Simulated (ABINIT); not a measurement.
**Single-point calculation, with input and output: WSi2**

WSi2 (I4/mmm, 3 atoms in the cell), computed with Kohn-Sham DFT of a periodic cell, PBEsol, PseudoDojo NC SR PBEsol v0.4.1 standard, no spin polarisation (ABINIT 10.8.3).

The structure derives from an entry of the Crystallography Open Database.

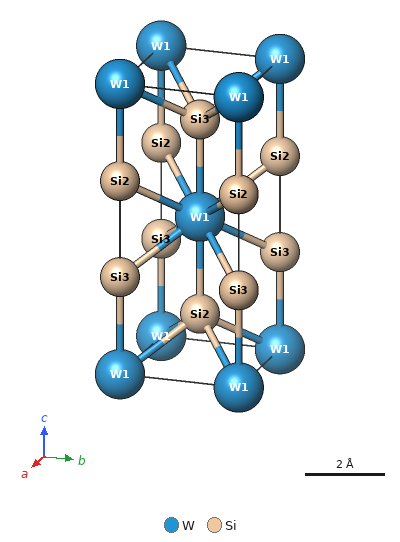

Figure 1. The structure (ball-and-stick view of the cell 2 times as large as that of the calculation, set on its symmetry axes, seen at an oblique angle; atoms are numbered from 1 in the order of the input).

## The input
```
# Pseudopotentials
pp_dirpath "./"
pseudos "W.upf, Si.upf"

# Structure
acell 8.5338020355 8.5338020355 8.5338020355
rprim
    -0.3547163344     0.3547163344     0.8650737796
     0.3547163344    -0.3547163344     0.8650737796
     0.3547163344     0.3547163344    -0.8650737796
ntypat 2
znucl 74 14
natom 3
typat 1 2 2
xred
     0.0000000000     0.0000000000     0.0000000000
     0.6653835300     0.6653835300     0.0000000000
     0.3346164700     0.3346164700     0.0000000000
chkprim 0
chksymtnons 0
tolsym 1.0e-6

# Plane-wave basis
ecut 37.0

# k points
kptopt 1
ngkpt 9 9 9
nshiftk 1
shiftk 0.0 0.0 0.0

# Exchange and correlation
ixc -116133

# Bands and occupations
nband 15
occopt 3
tsmear 0.05 eV

# SCF cycle
nstep 100
tolvrs 1.0e-10

# Output
iomode 3
prtwf 0
prtden 0
prteig 0
prtebands 0
enunit 2
```

Launch command:
```bash
mpirun --bind-to none -np 4 abinit run.abi > log 2>&1
```

## Output
```
.Version 10.8.3 of ABINIT
 Symmetries : space group I4/m m m (#139); Bravais tI (body-center tetrag.)
================================================================================
 Values of the parameters that define the memory need of the present run
     intxc =       0    ionmov =       0      iscf =       7    lmnmax =       8
     lnmax =       8     mgfft =      48  mpssoang =       4    mqgrid =    3001
     natom =       3  nloc_mem =       1    nspden =       1   nspinor =       1
    nsppol =       1      nsym =      16    n1xccc =    2501    ntypat =       2
    occopt =       3   xclevel =       2
       mpw =        2944          nfft =      110592          nkpt =          75
================================================================================
================================================================================

--------------------------------------------------------------------------------
------------- Echo of variables that govern the present computation ------------
--------------------------------------------------------------------------------
 -outvars: echo values of preprocessed input variables --------
            acell      8.5338020355E+00  8.5338020355E+00  8.5338020355E+00 Bohr
              amu      1.83850000E+02  2.80855000E+01
          chkprim           0
      chksymtnons           0
             ecut      3.70000000E+01 Hartree
           enunit           2
                       outvar_i_n : Printing only first  50 k-points.
              ixc     -116133
                       outvar_i_n : Printing only first  50 k-points.
         kptrlatt        9    0    0      0    9    0      0    0    9
          kptrlen      5.44874216E+01
            natom           3
            nband          15
            ngfft          48      48      48
             nkpt          75
            nstep         100
             nsym          16
           ntypat           2
                       prtocc : prtvol=0, do not print more k-points.
           occopt           3
           prtden           0
        prtebands           0
           prteig           0
            prtwf           0
            rprim     -3.5471633440E-01  3.5471633440E-01  8.6507377960E-01
                       3.5471633440E-01 -3.5471633440E-01  8.6507377960E-01
                       3.5471633440E-01  3.5471633440E-01 -8.6507377960E-01
          spgroup         139
           tolsym      1.00000000E-06
           tolvrs      1.00000000E-10
           tsmear      1.83746611E-03 Hartree
            typat      1  2  2
                       outvars : Printing only first  50 k-points.
           xangst      0.0000000000E+00  0.0000000000E+00  0.0000000000E+00
                       2.1767891484E-17 -5.7054820678E-17  5.1987494546E+00
                       8.8754453587E-18 -2.6620981808E-17  2.6144127597E+00
            xcart      0.0000000000E+00  0.0000000000E+00  0.0000000000E+00
                       4.1135353243E-17 -1.0781798524E-16  9.8242126665E+00
                       1.6772160973E-17 -5.0306364819E-17  4.9405240959E+00
             xred      0.0000000000E+00  0.0000000000E+00  0.0000000000E+00
                       6.6538353000E-01  6.6538353000E-01 -1.1014352866E-17
                       3.3461647000E-01  3.3461647000E-01 -5.5390368249E-18
            znucl       74.00000   14.00000

================================================================================

 chkinp: Checking input parameters for consistency.

================================================================================
== DATASET  1 ==================================================================

--- !DatasetInfo
iteration_state: {dtset: 1, }
dimensions: {natom: 3, nkpt: 75, mband: 15, nsppol: 1, nspinor: 1, nspden: 1, mpw: 2944, }
cutoff_energies: {ecut:  37.0, pawecutdg:  -1.0, }
electrons: {nelect:   2.20000000E+01, charge:   0.00000000E+00, occopt:   3.00000000E+00, tsmear:   1.83746611E-03, }
meta: {optdriver: 0, ionmov: 0, optcell: 0, iscf: 7, paral_kgb: 0, }
...

 Real(R)+Recip(G) space primitive vectors, cartesian coordinates (Bohr,Bohr^-1):
 R(1)= -3.0270790  3.0270790  7.3823684  G(1)=  0.0000000  0.1651757  0.0677289
 R(2)=  3.0270790 -3.0270790  7.3823684  G(2)=  0.1651757  0.0000000  0.0677289
 R(3)=  3.0270790  3.0270790 -7.3823684  G(3)=  0.1651757  0.1651757  0.0000000
 Unit cell volume ucvol=  2.7058468E+02 bohr^3
 Angles (23,13,12)=  1.38447880E+02  1.38447880E+02  6.02177380E+01 degrees

 getcut: wavevector=  0.0000  0.0000  0.0000  ngfft=  48  48  48
         ecut(hartree)=     37.000   => boxcut(ratio)=   2.05417

--- Pseudopotential description ------------------------------------------------
- pspini: atom type   1  psp file is ./W.upf
12 -116133 3 -1 1396                          pspcod,pspxc,lmax,lloc,mmax
     nproj     2     2     2     2

- pspini: atom type   2  psp file is ./Si.upf
12 -116133 2 -1 1510                          pspcod,pspxc,lmax,lloc,mmax
     nproj     2     2     2     0

   5.99346954E+02                                ecore*ucvol(ha*bohr**3)
--------------------------------------------------------------------------------

================================================================================

--- !BeginCycle
iteration_state: {dtset: 1, }
solver: {iscf: 7, nstep: 100, nline: 4, wfoptalg: 0, }
tolerances: {tolvrs: 1.00E-10, }
...

     iter   Etot(hartree)      deltaE(h)  residm     vres2
 ETOT  1  -84.305160096249    -8.431E+01 9.626E-02 3.604E+01
 ETOT  2  -84.337050893571    -3.189E-02 1.188E-01 8.228E+01
 ETOT  3  -84.343683907800    -6.633E-03 6.997E-03 1.405E-01
 ETOT  4  -84.343696764985    -1.286E-05 9.738E-03 7.301E-03
 ETOT  5  -84.343697424530    -6.595E-07 6.657E-03 5.260E-04
 ETOT  6  -84.343697467555    -4.303E-08 3.659E-03 1.566E-06
 ETOT  7  -84.343697467756    -2.005E-10 4.338E-03 3.598E-08
 ETOT  8  -84.343697467759    -3.965E-12 3.988E-03 9.567E-11

 At SCF step    8       vres2   =  9.57E-11 < tolvrs=  1.00E-10 =>converged.

 Cartesian components of stress tensor (hartree/bohr^3)
  sigma(1 1)=  1.05242296E-06  sigma(3 2)=  0.00000000E+00
  sigma(2 2)=  1.05242296E-06  sigma(3 1)=  0.00000000E+00
  sigma(3 3)=  1.16801983E-06  sigma(2 1)=  0.00000000E+00

--- !ResultsGS
iteration_state: {dtset: 1, }
comment   : Summary of ground state results
lattice_vectors:
- [ -3.0270790,   3.0270790,   7.3823684, ]
- [  3.0270790,  -3.0270790,   7.3823684, ]
- [  3.0270790,   3.0270790,  -7.3823684, ]
lattice_lengths: [   8.53380,    8.53380,    8.53380, ]
lattice_angles: [138.448, 138.448,  60.218, ] # degrees, (23, 13, 12)
lattice_volume:   2.7058468E+02
convergence: {deltae: -3.965E-12, res2:  9.567E-11, residm:  3.988E-03, diffor: null, }
etotal    :  -8.43436975E+01
entropy   :   0.00000000E+00
fermie    :   5.13118256E-01
cartesian_stress_tensor: # hartree/bohr^3
- [  1.05242296E-06,   0.00000000E+00,   0.00000000E+00, ]
- [  0.00000000E+00,   1.05242296E-06,   0.00000000E+00, ]
- [  0.00000000E+00,   0.00000000E+00,   1.16801983E-06, ]
pressure_GPa:  -3.2097E-02
xred      :
- [  0.0000E+00,   0.0000E+00,   0.0000E+00,  W]
- [  6.6538E-01,   6.6538E-01,  -1.1014E-17, Si]
- [  3.3462E-01,   3.3462E-01,  -5.5390E-18, Si]
cartesian_forces: # hartree/bohr
- [ -7.05860789E-23,  -1.41172158E-22,  -7.05860789E-23, ]
- [ -4.19402736E-23,  -1.12526353E-22,  -7.27087227E-07, ]
- [  1.12526353E-22,   2.53698510E-22,   7.27087227E-07, ]
force_length_stats: {min:   1.72899876E-22, max:   7.27087227E-07, mean:   4.84724818E-07, }
...

 Integrated electronic density in atomic spheres:
 ------------------------------------------------
 Atom  Sphere_radius  Integrated_density
    1        2.00000         10.26382361
    2        2.00000          1.80078362
    3        2.00000          1.80078362
================================================================================

 ----iterations are completed or convergence reached----

 Mean square residual over all n,k,spin=   12.618E-06; max=  39.878E-04
 reduced coordinates (array xred) for    3 atoms
       0.000000000000      0.000000000000      0.000000000000
       0.665383530000      0.665383530000     -0.000000000000
       0.334616470000      0.334616470000     -0.000000000000
 rms dE/dt=  4.3826E-06; max dE/dt=  5.3676E-06; dE/dt below (all hartree)
    1       0.000000000000      0.000000000000      0.000000000000
    2       0.000005367626      0.000005367626     -0.000005367626
    3      -0.000005367626     -0.000005367626      0.000005367626

 cartesian coordinates (angstrom) at end:
    1      0.00000000000000     0.00000000000000     0.00000000000000
    2      0.00000000000000    -0.00000000000000     5.19874945464810
    3      0.00000000000000    -0.00000000000000     2.61441275970382

 cartesian forces (hartree/bohr) at end:
    1     -0.00000000000000    -0.00000000000000    -0.00000000000000
    2     -0.00000000000000    -0.00000000000000    -0.00000072708723
    3      0.00000000000000     0.00000000000000     0.00000072708723
 frms,max,avg= 3.4275221E-07 7.2708723E-07   0.000E+00  0.000E+00  0.000E+00 h/b

 cartesian forces (eV/Angstrom) at end:
    1     -0.00000000000000    -0.00000000000000    -0.00000000000000
    2     -0.00000000000000    -0.00000000000000    -0.00003738832845
    3      0.00000000000000     0.00000000000000     0.00003738832845
 frms,max,avg= 1.7625027E-05 3.7388328E-05   0.000E+00  0.000E+00  0.000E+00 e/A
 length scales=  8.533802035500  8.533802035500  8.533802035500 bohr
              =  4.515893556481  4.515893556481  4.515893556481 angstroms
 Fermi (or HOMO) energy (hartree) =   0.51312   Average Vxc (hartree)=  -0.46646
 Eigenvalues (hartree) for nkpt=  75  k points:
 kpt#   1, nband= 15, wtk=  0.00137, kpt=  0.0000  0.0000  0.0000 (reduced coord)
  -2.19702   -0.88390   -0.88253   -0.88253   -0.00401    0.26159    0.37889    0.39120
   0.41053    0.41053    0.53875    0.61901    0.62185    0.63042    0.63042
      occupation numbers for kpt#   1
   2.00000    2.00000    2.00000    2.00000    2.00000    2.00000    2.00000    2.00000
   2.00000    2.00000    0.00000    0.00000    0.00000    0.00000    0.00000
 prteigrs : prtvol=0 or 1, do not print more k-points.

 Fermi (or HOMO) energy (eV) =  13.96266   Average Vxc (eV)= -12.69303
 Eigenvalues (   eV  ) for nkpt=  75  k points:
 kpt#   1, nband= 15, wtk=  0.00137, kpt=  0.0000  0.0000  0.0000 (reduced coord)
 -59.78397  -24.05224  -24.01486  -24.01486   -0.10913    7.11829   10.31009   10.64512
  11.17105   11.17105   14.66009   16.84419   16.92144   17.15461   17.15462
 prteigrs : prtvol=0 or 1, do not print more k-points.

--- !EnergyTerms
iteration_state     : {dtset: 1, }
comment             : Components of total free energy in Hartree
kinetic             :  2.38178535501561E+01
hartree             :  1.37416639125176E+01
xc                  : -1.97585577774822E+01
Ewald energy        : -6.28137509497877E+01
psp_core            :  2.21500695685809E+00
local_psp           : -5.53265403402452E+01
non_local_psp       :  1.37807325090212E+01
internal            : -8.43435921389622E+01
'-kT*entropy'       : -1.05328797327790E-04
total_energy        : -8.43436974677595E+01
total_energy_eV     : -2.29510892920937E+03
band_energy         : -5.15884697141605E+00
...

 Cartesian components of stress tensor (hartree/bohr^3)
  sigma(1 1)=  1.05242296E-06  sigma(3 2)=  0.00000000E+00
  sigma(2 2)=  1.05242296E-06  sigma(3 1)=  0.00000000E+00
  sigma(3 3)=  1.16801983E-06  sigma(2 1)=  0.00000000E+00

-Cartesian components of stress tensor (GPa)         [Pressure= -3.2097E-02 GPa]
- sigma(1 1)=  3.09633524E-02  sigma(3 2)=  0.00000000E+00
- sigma(2 2)=  3.09633524E-02  sigma(3 1)=  0.00000000E+00
- sigma(3 3)=  3.43643298E-02  sigma(2 1)=  0.00000000E+00

== END DATASET(S) ==============================================================
================================================================================

 -outvars: echo values of variables after computation  --------
            acell      8.5338020355E+00  8.5338020355E+00  8.5338020355E+00 Bohr
           etotal     -8.4343697468E+01
            fcart     -7.0586078938E-23 -1.4117215788E-22 -7.0586078938E-23
                      -4.1940273562E-23 -1.1252635250E-22 -7.2708722656E-07
                       1.1252635250E-22  2.5369851038E-22  7.2708722656E-07
            rprim     -3.5471633440E-01  3.5471633440E-01  8.6507377960E-01
                       3.5471633440E-01 -3.5471633440E-01  8.6507377960E-01
                       3.5471633440E-01  3.5471633440E-01 -8.6507377960E-01
           strten      1.0524229570E-06  1.0524229570E-06  1.1680198308E-06
                       0.0000000000E+00  0.0000000000E+00  0.0000000000E+00
           xangst      0.0000000000E+00  0.0000000000E+00  0.0000000000E+00
                       2.1767891484E-17 -5.7054820678E-17  5.1987494546E+00
                       8.8754453587E-18 -2.6620981808E-17  2.6144127597E+00
             xred      0.0000000000E+00  0.0000000000E+00  0.0000000000E+00
                       6.6538353000E-01  6.6538353000E-01 -1.1014352866E-17
                       3.3461647000E-01  3.3461647000E-01 -5.5390368249E-18
 Calculation completed.
```

## Results in brief

- outcome: converged
- space group (tolerance 0.01 Å): I4/mmm (139)
- electrons treated: 22
- free energy: −2295.1089 eV
- Fermi energy: 13.963 eV
- gap on the k-point mesh: none (metallic)
- pressure: −0.03 GPa
- largest force (length of the vector): under 0.001 eV/Å
- hardware: 4 threads of Intel Xeon @ 2.50GHz (Skylake/Cascade Lake), 189 GiB of memory available, shared host
- wall time: 81 s (CPU time 5.4 min)
- peak memory: 0.4 GiB

Spin–orbit coupling is left out, which matters for W.
